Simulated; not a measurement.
# SiH$_{4}$: geometry relaxation

- system: SiH$_{4}$
- method: RKS PBE0-D4/def2-TZVP

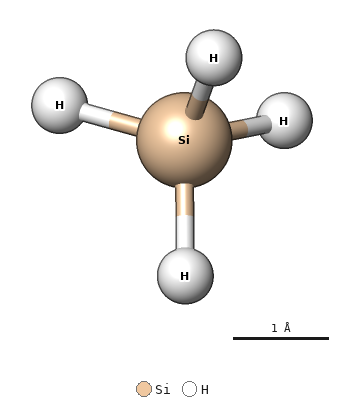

Figure 1. The input geometry (ball-and-stick view, seen at a tilt). Bond lengths as drawn: H–Si 1.48 to 1.50 Å.

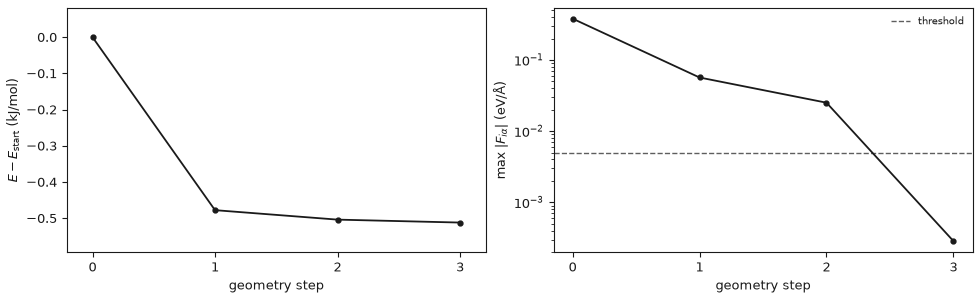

Figure 2. Progress of the relaxation, step by step (the first geometry is step 0 here and step 1 in the log).

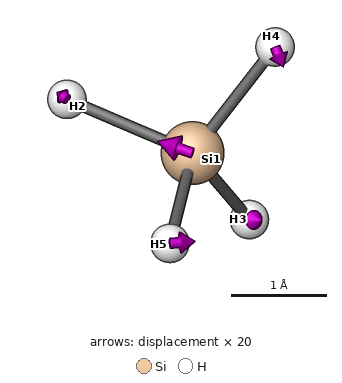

Figure 3. The starting structure with the displacements as pink arrows, magnified 20 times (ball-and-stick view, seen at a tilt). The two geometries are laid on each other by the best rigid fit. The largest move after the best rigid fit is that of Si1, 0.021 Å. Largest moves by element: Si 0.021 Å, H 0.014 Å. Distances before and after: Si1–H2 1.498 → 1.485 Å. After 3 geometry steps the energy has fallen by 0.51 kJ/mol. Largest force component: 0.38 eV/Å at the start, 0.00028 eV/Å at the end. (Atoms are counted from 1 in the order of the input.)

The input that produced these results follows, with the program's output.

Input
```yaml
crystal:
  periodic: [false, false, false]
  atoms:
    - {symbol: Si, position_ang: [0.474414, -1.269995, -0.385326]}
    - {symbol: H, position_ang: [0.156953, -0.301061, 0.711961]}
    - {symbol: H, position_ang: [-0.706330, -1.372741, -1.275323]}
    - {symbol: H, position_ang: [1.649851, -0.762948, -1.131939]}
    - {symbol: H, position_ang: [0.775837, -2.584763, 0.235966]}
basis:
  gaussian: {orbitals: def2-TZVP}
hamiltonian: {xc: pbe0, dispersion: d4}
relax: {f_tol: 0.005, max_steps: 200}
```

Run as:
```bash
dft run in.yaml --threads 4 --pin off --events-out ev --progress --plain --max-ram 9574MiB
```

The program's output
```
Functional definition: PBE0
  name "PBE0"
  cite "Adamo & Barone, J. Chem. Phys. 110, 6158 (1999) doi:10.1063/1.478522"
  cite "Perdew, Burke & Ernzerhof, Phys. Rev. Lett. 77, 3865 (1996) doi:10.1103/PhysRevLett.77.3865"
  parent pbe
  parameter a = 0.25
  parameter kappa = 0.804
  parameter beta = 0.06672455060314922
  exchange = (1 - a)*pbe_x(kappa = kappa, mu = beta*pi^2/3) + a*exact_x
  correlation = pbe_c(beta = beta)
444 factors; their error is unknown
mean field evaluation 1: about -7938.7851 eV, gradient 8.5e0 eV
mean field evaluation 2: about -7939.0026 eV, gradient 3.8e0 eV
mean field evaluation 4: about -7939.0470 eV, gradient 8.0e-2 eV
mean field evaluation 8: about -7939.0801 eV, gradient 9.8e-4 eV
mean field -7939.08008286 eV, -291.7558117433 hartree, gradient 1.6e-5 eV, S^2 0.000000; 0 other end points of the search recorded, 0 dependent functions left out
the calculation of the forces begins
reference -7939.08010972 eV, -291.7558127305 hartree; 9, 9 occupied and 52, 52 virtual orbitals, 444 factors
relax step   1: F+E_penalty+E_count = -7939.11466892 eV  Δ(F+E_penalty+E_count) = +0.000e0 eV  max|allowed force component| = 3.806e-1 eV/Å  Δτ_max = 0.0000 Å  (18 SCF iters, accepted)
these checks for a lower state are left out or cut short: starts, cluster_reference, orbital_swaps, neighbouring_geometries, increment
444 factors; their error is unknown
mean field evaluation 16: about -7939.0850 eV, gradient 2.9e-5 eV
mean field -7939.08503696 eV, -291.7559938031 hartree, gradient 2.9e-5 eV, S^2 0.000000; 0 other end points of the search recorded, 0 dependent functions left out
the calculation of the forces begins
reference -7939.08506376 eV, -291.7559947879 hartree; 9, 9 occupied and 52, 52 virtual orbitals, 444 factors
relax step   2: F+E_penalty+E_count = -7939.11961969 eV  Δ(F+E_penalty+E_count) = -4.951e-3 eV  max|allowed force component| = 5.667e-2 eV/Å  Δτ_max = 0.0232 Å  (19 SCF iters, accepted)
these checks for a lower state are left out or cut short: starts, cluster_reference, orbital_swaps, neighbouring_geometries, increment
444 factors; their error is unknown
mean field -7939.08531140 eV, -291.7560038886 hartree, gradient 2.8e-5 eV, S^2 0.000000; 0 other end points of the search recorded, 0 dependent functions left out
the calculation of the forces begins
reference -7939.08533820 eV, -291.7560048735 hartree; 9, 9 occupied and 52, 52 virtual orbitals, 444 factors
relax step   3: F+E_penalty+E_count = -7939.11989054 eV  Δ(F+E_penalty+E_count) = -2.709e-4 eV  max|allowed force component| = 2.508e-2 eV/Å  Δτ_max = 0.0082 Å  (21 SCF iters, accepted)
these checks for a lower state are left out or cut short: starts, cluster_reference, orbital_swaps, neighbouring_geometries, increment
444 factors; their error is unknown
mean field -7939.08539395 eV, -291.7560069222 hartree, gradient 6.4e-5 eV, S^2 0.000000; 0 other end points of the search recorded, 0 dependent functions left out
the calculation of the forces begins
reference -7939.08542076 eV, -291.7560079074 hartree; 9, 9 occupied and 52, 52 virtual orbitals, 444 factors
relax step   4: F+E_penalty+E_count = -7939.11997535 eV  Δ(F+E_penalty+E_count) = -8.481e-5 eV  max|allowed force component| = 2.850e-4 eV/Å  Δτ_max = 0.0016 Å  (15 SCF iters, accepted)
444 factors; their error is unknown
mean field evaluation 32: about -7939.0854 eV, gradient 1.2e-1 eV
mean field -7939.08539395 eV, -291.7560069222 hartree, gradient 6.4e-5 eV, S^2 0.000000; 1 other end points of the search recorded, 0 dependent functions left out
the calculation of the forces begins
reference -7939.08542076 eV, -291.7560079074 hartree; 9, 9 occupied and 52, 52 virtual orbitals, 444 factors
Total energy: -7939.12000216 eV, -291.7572787506 hartree
Atom 0 at     0.470143    -1.258295    -0.368936 Å, force    -0.000016    -0.000036     0.000285 eV/Å
Atom 1 at     0.154932    -0.294637     0.715707 Å, force     0.000002    -0.000000     0.000015 eV/Å
Atom 2 at    -0.697459    -1.379548    -1.277999 Å, force    -0.000240     0.000024    -0.000224 eV/Å
Atom 3 at     1.645835    -0.773686    -1.135289 Å, force     0.000229     0.000151    -0.000199 eV/Å
Atom 4 at     0.777274    -2.585342     0.221856 Å, force     0.000026    -0.000139     0.000124 eV/Å
Dipole moment:    -0.000001     0.000007    -0.000005 e Å
```

Trajectory as extended XYZ (Å, eV, eV/Å), 4 frames, from step=1 to step=4
```
5
Properties=species:S:1:pos:R:3:forces:R:3 step=1 energy=-7939.11467
Si    0.4744   -1.2700   -0.3853   -0.0925   0.2459   0.3806
H     0.1570   -0.3011    0.7120    0.0416  -0.1233  -0.1587
H    -0.7063   -1.3727   -1.2753    0.0098  -0.0514  -0.0676
H     1.6499   -0.7629   -1.1319    0.0279  -0.0483  -0.0679
H     0.7758   -2.5848    0.2360    0.0132  -0.0229  -0.0863
5
Properties=species:S:1:pos:R:3:forces:R:3 step=2 energy=-7939.11962
Si    0.4696   -1.2566   -0.3670   -0.0060   0.0123   0.0355
H     0.1534   -0.2896    0.7201    0.0175  -0.0544  -0.0567
H    -0.6946   -1.3817   -1.2790   -0.0189   0.0105   0.0017
H     1.6444   -0.7771   -1.1365    0.0120   0.0189   0.0028
H     0.7779   -2.5865    0.2177   -0.0046   0.0127   0.0166
5
Properties=species:S:1:pos:R:3:forces:R:3 step=3 energy=-7939.11989
Si    0.4701   -1.2582   -0.3688    0.0000   0.0001  -0.0001
H     0.1552   -0.2955    0.7147   -0.0056   0.0171   0.0198
H    -0.6962   -1.3795   -1.2771   -0.0226  -0.0019  -0.0173
H     1.6446   -0.7743   -1.1345    0.0225   0.0098  -0.0145
H     0.7770   -2.5840    0.2211    0.0057  -0.0251   0.0121
5
Properties=species:S:1:pos:R:3:forces:R:3 step=4 energy=-7939.11997
Si    0.4701   -1.2583   -0.3689    0.0000   0.0000   0.0003
H     0.1549   -0.2946    0.7157    0.0000   0.0000   0.0000
H    -0.6975   -1.3795   -1.2780   -0.0002   0.0000  -0.0002
H     1.6458   -0.7737   -1.1353    0.0002   0.0002  -0.0002
H     0.7773   -2.5853    0.2219    0.0000  -0.0001   0.0001
```

Results in brief

| quantity | value |
| --- | --- |
| outcome | converged |
| total energy | −7939.1200 eV |
| mean-field energy | −7939.0854 eV |
| dispersion energy | −0.0346 eV |
| SCF solution under orbital rotations | stable |
| largest force (length of the vector) at the end | under 0.001 eV/Å |
| dipole moment | 0.00 D |
| hardware | 4 threads of Arm Neoverse V1, 23 GiB of memory available, shared host |
| wall time | 1.2 s (CPU time 3.8 s) |
| peak memory | 0.44 GiB |
